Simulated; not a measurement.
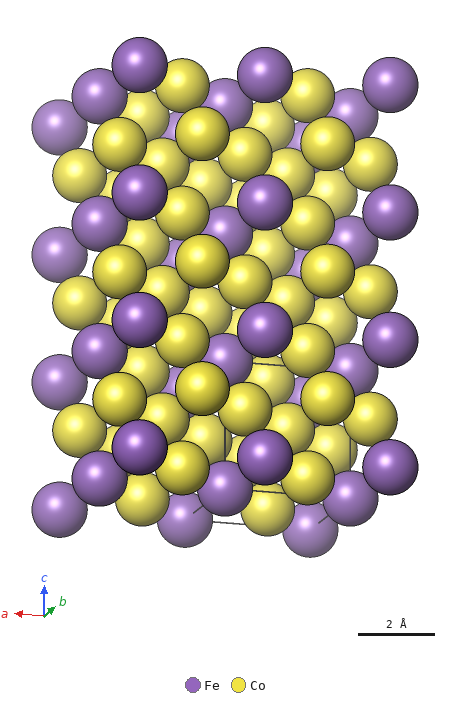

Figure 1. The structure as given in the input (spheres-only view of the cell of the calculation, repeated 2 × 2 × 3, seen at an oblique angle). An atom can appear more than once, as a periodic image.

**Single-point calculation, with input and output: FeCo$_{3}$**

FeCo$_{3}$ (Pm-3m, 4 atoms in the cell), computed with DFT r2SCAN, scalar-relativistic, plane waves, PAW, no spin polarisation.

The structure derives from a Materials Project entry. It belongs to a series of runs on one base structure; here: volume nm: 0.96 V/V0.

**Input**
```yaml
crystal:
  lattice:
    - [3.4879169971, 0.0, 0.0]
    - [0.0, 3.4879169971, 0.0]
    - [0.0, 0.0, 3.4879169971]
  atoms:
    - { symbol: Fe, position: [0.0, 0.0, 0.0] }
    - { symbol: Co, position: [0.5, 0.5, 0.0] }
    - { symbol: Co, position: [0.5, 0.0, 0.5] }
    - { symbol: Co, position: [0.0, 0.5, 0.5] }
basis:
  ecutwfc: 500
kpoints:
  mp_grid: { grid: [12, 12, 12] }
hamiltonian:
  xc: r2scan
scf:
  occupations: { method: gaussian, width: 0.1 }
  lower_state_search: "off"
output:
  forces: true
  stress: true
  eigenvalues: true
  write_density: true
  write_potential: true
  elf: true
  volumetric_format: npy
```

Run as:
```bash
dft run input.yaml --threads 1 --pin off --max-ram 2560MiB --backend cpu --events-out ev --progress --plain --runs-dir out
```

**What the program printed**
```
Engine: dft, x86_64-unknown-linux-gnu
Pseudopotentials: kind: paw
Pseudopotential: Fe, paw, valence charge 16, recommended cutoff 500 eV (meta_gga), Fe.paw
Pseudopotential: Co, paw, valence charge 17, recommended cutoff 500 eV (meta_gga), Co.paw
Functional definition: r2SCAN
  parameter k0 = 0.174
  parameter k1 = 0.065
  parameter a1 = 4.9479
  exchange = r2scan_x(k0 = k0, k1 = k1, a1 = a1)
  correlation = r2scan_c
Crystal: 4 atoms, lattice volume = 42.432 Å³
Basis set: ecut = 500 eV, 1045 PW (Γ), exchange–correlation on 108×108×108 points (64 copies of the dense FFT grid, shifted against one another)
Bands: 41, of which v1, the nominal top of the filled ones, is band 34 counted from 1 (33 counted from 0)
Symmetry: 48 space group operations
Space group: Pm-3m (ITA 221), of the structure as read, at distance tolerance 3.5e-5 Å
k-points: 84 of 1728
Non-local potential: Fe, projectors of the file, l = 0: 3, l = 1: 2, l = 2: 3, l = 3: 1
Non-local potential: Co, projectors of the file, l = 0: 3, l = 1: 2, l = 2: 3, l = 3: 1
PAW form: soft (Blöchl's): semilocal exchange-correlation on the pseudo side does not see the compensation charge
PAW frozen core: Fe, regenerated for the run's functional (the file was generated under x = pbe(κ = 0.804, μ = 0.2195149727645171), c = pbe(β = 0.06672455060314922))
PAW frozen core: Co, regenerated for the run's functional (the file was generated under x = pbe(κ = 0.804, μ = 0.2195149727645171), c = pbe(β = 0.06672455060314922))
PAW one-centre angular grid: Fe, 590 points (default); XC on 160 Gauss nodes
PAW one-centre angular grid: Co, 590 points (default); XC on 160 Gauss nodes
Initial density: superposition of atomic densities (neutral atoms: chi_scale 0, normalization atom), corrected by the library's trained network
Initial wavefunctions: pseudopotential atomic-orbital guess
Functional: x = r2scan, c = r2scan; τ floored in thin density (d = 2e-4 eV/Å³)
SCF iter   1: F=-19877.901558 eV  HF=-19878.002896 eV  |F-HF|=1.01e-1  |Δ(HF+E_count)|=         —  Δρ=2.81e-2  dr2=2.93e-1  dr2_τ=9.83e-2  ethr=1.77e-3  ⟨swp⟩=5.8  Hψ=11046  notcnv=0
preconditioner: auto → Kerker (q_TF=auto, 2.944 Å⁻¹)  [metal: Δε(μ)=0.006 eV  Ē_g=5.264 eV  σ=0.100 eV  W_gap=0.04  n_scr=18 (ndim 8)  ℏωp=33.7 eV  f_vac=0.000  D(μ)=8.13/eV (n_scr^D=146)]
SCF iter   2: F=-19871.981442 eV  HF=-19878.410057 eV  |F-HF|=6.43e0  |Δ(HF+E_count)|=   4.07e-1  Δρ=1.27e-1  dr2=6.71e0  dr2_τ=7.15e-2  ethr=4.37e-4  ⟨swp⟩=3.0  Hψ=7053  notcnv=0  defer=68  recentre
SCF iter   3: F=-19878.084968 eV  HF=-19878.174507 eV  |F-HF|=8.95e-2  |Δ(HF+E_count)|=   2.36e-1  Δρ=1.92e-2  dr2=1.11e-1  dr2_τ=3.20e-3  ethr=4.37e-4  ⟨swp⟩=3.1  Hψ=6048  notcnv=0  defer=67
SCF iter   4: F=-19878.171481 eV  HF=-19878.174732 eV  |F-HF|=3.25e-3  |Δ(HF+E_count)|=   2.25e-4  Δρ=5.78e-3  dr2=1.81e-3  dr2_τ=1.21e-3  ethr=1.66e-4  ⟨swp⟩=2.0  Hψ=4616  notcnv=0  defer=67
SCF iter   5: F=-19878.167826 eV  HF=-19878.176748 eV  |F-HF|=8.92e-3  |Δ(HF+E_count)|=   2.02e-3  Δρ=5.92e-3  dr2=5.80e-3  dr2_τ=3.52e-4  ethr=2.70e-6  ⟨swp⟩=2.0  Hψ=6493  notcnv=0  defer=67
SCF iter   6: F=-19878.163383 eV  HF=-19878.175460 eV  |F-HF|=1.21e-2  |Δ(HF+E_count)|=   1.29e-3  Δρ=5.77e-3  dr2=1.36e-2  dr2_τ=1.69e-4  ethr=2.70e-6  ⟨swp⟩=2.0  Hψ=6845  notcnv=0  defer=67
SCF iter   7: F=-19878.172837 eV  HF=-19878.175185 eV  |F-HF|=2.35e-3  |Δ(HF+E_count)|=   2.75e-4  Δρ=2.43e-3  dr2=2.45e-3  dr2_τ=2.41e-5  ethr=2.70e-6  ⟨swp⟩=2.5  Hψ=6236  notcnv=0  defer=67
SCF iter   8: F=-19878.174324 eV  HF=-19878.175163 eV  |F-HF|=8.39e-4  |Δ(HF+E_count)|=   2.18e-5  Δρ=1.48e-3  dr2=9.20e-4  dr2_τ=1.20e-5  ethr=2.70e-6  ⟨swp⟩=1.0  Hψ=3724  notcnv=0  defer=67
SCF iter   9: F=-19878.175014 eV  HF=-19878.175138 eV  |F-HF|=1.24e-4  |Δ(HF+E_count)|=   2.52e-5  Δρ=5.55e-4  dr2=1.26e-4  dr2_τ=2.18e-6  ethr=1.37e-6  ⟨swp⟩=1.0  Hψ=3740  notcnv=0  defer=67
SCF iter  10: F=-19878.175142 eV  HF=-19878.175147 eV  |F-HF|=4.77e-6  |Δ(HF+E_count)|=   8.72e-6  Δρ=1.48e-4  dr2=5.70e-6  dr2_τ=7.89e-8  ethr=1.88e-7  ⟨swp⟩=1.0  Hψ=3713  notcnv=0  defer=67
SCF iter  11: F=-19878.175143 eV  HF=-19878.175143 eV  |F-HF|=6.25e-7  |Δ(HF+E_count)|=   3.50e-6  Δρ=4.12e-5  dr2=7.25e-7  dr2_τ=1.01e-8  ethr=8.51e-9  ⟨swp⟩=2.0  Hψ=4724  notcnv=0  defer=67
SCF iter  12: F=-19878.175143 eV  HF=-19878.175143 eV  |F-HF|=1.45e-7  |Δ(HF+E_count)|=   4.30e-9  Δρ=2.11e-5  dr2=1.73e-7  dr2_τ=2.19e-9  ethr=1.08e-9  ⟨swp⟩=1.0  Hψ=3377  notcnv=0  defer=67
SCF iter  13: F=-19878.175143 eV  HF=-19878.175143 eV  |F-HF|=6.02e-8  |Δ(HF+E_count)|=   1.43e-9  Δρ=1.32e-5  dr2=6.70e-8  dr2_τ=7.97e-10  ethr=1.49e-10  ⟨swp⟩=11.0  Hψ=22071  notcnv=0
SCF 1 converged in 13 iterations: F = -19878.175143 eV  dr2 = 6.70e-8
  greatest PAW one-centre occupation: 1.002 electrons in one spin orbital (limit 2), on the Co atom at site 1 (counted from 0), in its partial waves of l = 0
```

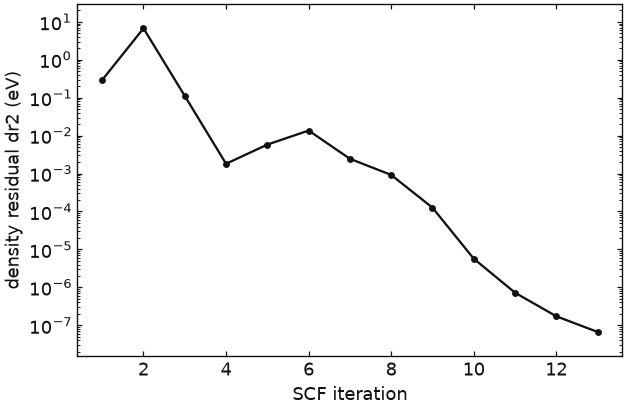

Figure 2. Convergence of the self-consistent field: density residual dr2 against the SCF iteration. The residual falls unevenly and jumps up by a factor of two or more 3 times on the way down.

```
SCF converged after 13 iterations
Free energy (F): -19878.175143 eV
Harris-Foulkes:  -19878.175143 eV  (|F-HF|=6.02e-8)
Internal energy: -19878.135127 eV  (E = F + TS)
E sigma→0 (E₀):  -19878.155135 eV
Entropy (-TS):   -0.040017 eV (-10.004 meV/atom)
Fermi energy:    19.146664 eV
--- Per-component energies (eV) ---
  E_band       = -993.071904
  E_kinetic    = 1719.910872
  E_local      = -10389.135580  (includes V_loc(G=0)·N_el)
  E_nonlocal   = 1580.950283
  E_hartree    = 4367.039578
  E_xc         = -587.868557
  E_vxc        = -860.569605  (∫ρ·V_xc dr)
  E_paw        = -5943.216012  (= ΣΔE_a)
  E_vpaw       = -1834.777341  (= ΣTr[D̂ρ^β])
  E_aug_tail   = 0.000389  (compensation charges beyond the density's cutoff)
  E_vtau       = 56.458518  (kinetic-family band-sum trace: ∫τ·v_τ [+ j·A + Jᵃ·Aᵃ] dr)
  E_ewald      = -10624.641005
  E_core_change = -1.175094  (= ΣΔE_core)
  E_smearing   = -0.040017  (= −TS)
  E_closure    = 0.000000  (closes the sum)
  Σ components = -19878.175143   (vs F -19878.175143, Δ=0.00e0)
--- Forces (eV/Å), atoms counted from 1 ---
  atom   1  Fe    -0.00000000     0.00000000    -0.00000000
  atom   2  Co     0.00000000    -0.00000000     0.00000000
  atom   3  Co     0.00000000    -0.00000000    -0.00000000
  atom   4  Co     0.00000000     0.00000000    -0.00000000
  max |Σ_I F_I| component: 1.39e-28 eV/Å
--- Stress (GPa, compression-positive) ---
      -16.853230       0.000000       0.000000
        0.000000     -16.853230       0.000000
        0.000000       0.000000     -16.853230
  P = ⅓ Tr σ = -16.8532 GPa (-168.532 kbar)
--- Band table (eV; the first three rows and the last of 84) ---
  k-point 0: bands = ["-79.4545", "-79.3936", "-79.3936", "-71.1407", "-41.3685", "-41.3685", "-41.3685", "-41.2157", "-41.2157", "-41.2157", "-41.1191", "-41.1191", "-41.1191", "-35.8379", "-35.8379", "-35.8379", "9.7080", "14.1739", "14.1739", "14.2250", "14.9704", "14.9704", "14.9704", "17.3079", "17.3079", "17.3079", "18.5580", "18.5580", "19.3459", "19.6343", "19.6343", "19.7230", "19.7230", "19.7230", "20.0863", "20.0863", "20.0863", "21.9279", "21.9279", "21.9279", "30.0556"]
  k-point 1: bands = ["-79.4536", "-79.3945", "-79.3936", "-71.1407", "-41.3660", "-41.3660", "-41.3645", "-41.2164", "-41.2164", "-41.2160", "-41.1235", "-41.1209", "-41.1209", "-35.8387", "-35.8381", "-35.8381", "9.8071", "14.1953", "14.2317", "14.2719", "15.0060", "15.0088", "15.0088", "17.2632", "17.3396", "17.3396", "18.5176", "18.5716", "19.3055", "19.4706", "19.4706", "19.5824", "19.6046", "19.7231", "19.9153", "19.9153", "20.0860", "21.4953", "22.3651", "22.3651", "30.0664"]
  k-point 2: bands = ["-79.4509", "-79.3972", "-79.3936", "-71.1407", "-41.3587", "-41.3587", "-41.3526", "-41.2187", "-41.2187", "-41.2166", "-41.1362", "-41.1256", "-41.1256", "-35.8407", "-35.8385", "-35.8385", "10.1009", "14.2197", "14.3975", "14.4265", "15.1110", "15.1244", "15.1244", "17.1333", "17.4334", "17.4334", "18.4006", "18.6110", "18.8374", "18.8374", "19.1765", "19.4284", "19.5307", "19.6917", "19.6917", "19.7234", "20.0853", "20.4963", "23.2730", "23.2730", "30.1008"]
  k-point 83: bands = ["-79.4135", "-79.4135", "-79.4135", "-71.1401", "-41.4438", "-41.3502", "-41.3502", "-41.3502", "-41.1315", "-41.1315", "-41.1315", "-41.1254", "-41.1254", "-35.8408", "-35.8408", "-35.8408", "14.1858", "14.1858", "14.1858", "14.2952", "17.1000", "17.1000", "17.1000", "17.1686", "17.1686", "17.1686", "17.2907", "17.2907", "18.8255", "18.9180", "18.9180", "18.9180", "19.4447", "19.4447", "19.4447", "19.7227", "19.7227", "19.7275", "19.7275", "19.7275", "26.5475"]
```

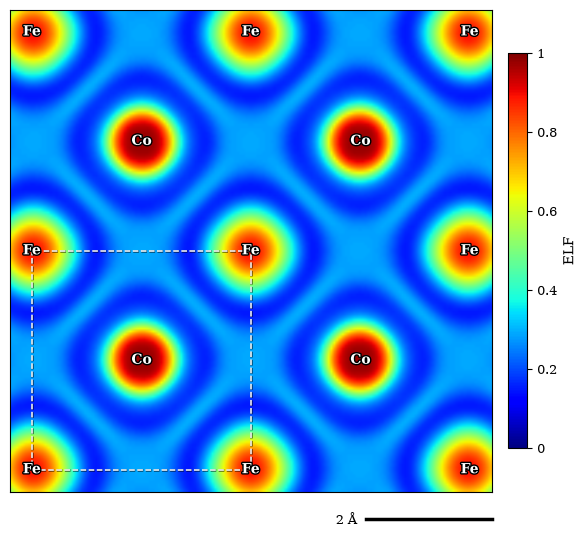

Figure 3. Electron localisation function on the (001) plane of the conventional cell. Fe–Co (2.47 Å): the ELF is about 0.30 at the midpoint; no shared electron pair. The strong features right at Fe and Co lie inside the PAW spheres (semicore, d or f shells) and say nothing about bonding. The fields are those of the smooth PAW valence density.

**Results in brief**

| quantity | value |
| --- | --- |
| outcome | converged |
| space group (tolerance 0.01 Å) | Pm-3m (221) |
| electrons treated | 67 |
| free energy | −19878.1751 eV |
| Fermi energy | 19.147 eV |
| gap on the k-point mesh | none (metallic) |
| pressure | −16.85 GPa |
| largest force (length of the vector) | under 0.001 eV/Å |
| hardware | 1 thread of Intel Xeon (Granite Rapids), 192 GiB of memory available, shared host |
| wall time | 14 s |
| peak memory | 0.53 GiB |

**Notes**

The run has no spin polarisation, so a magnetic state may lie lower. The cell is under a tension of 16.9 GPa at this level, so it is not at its equilibrium volume.
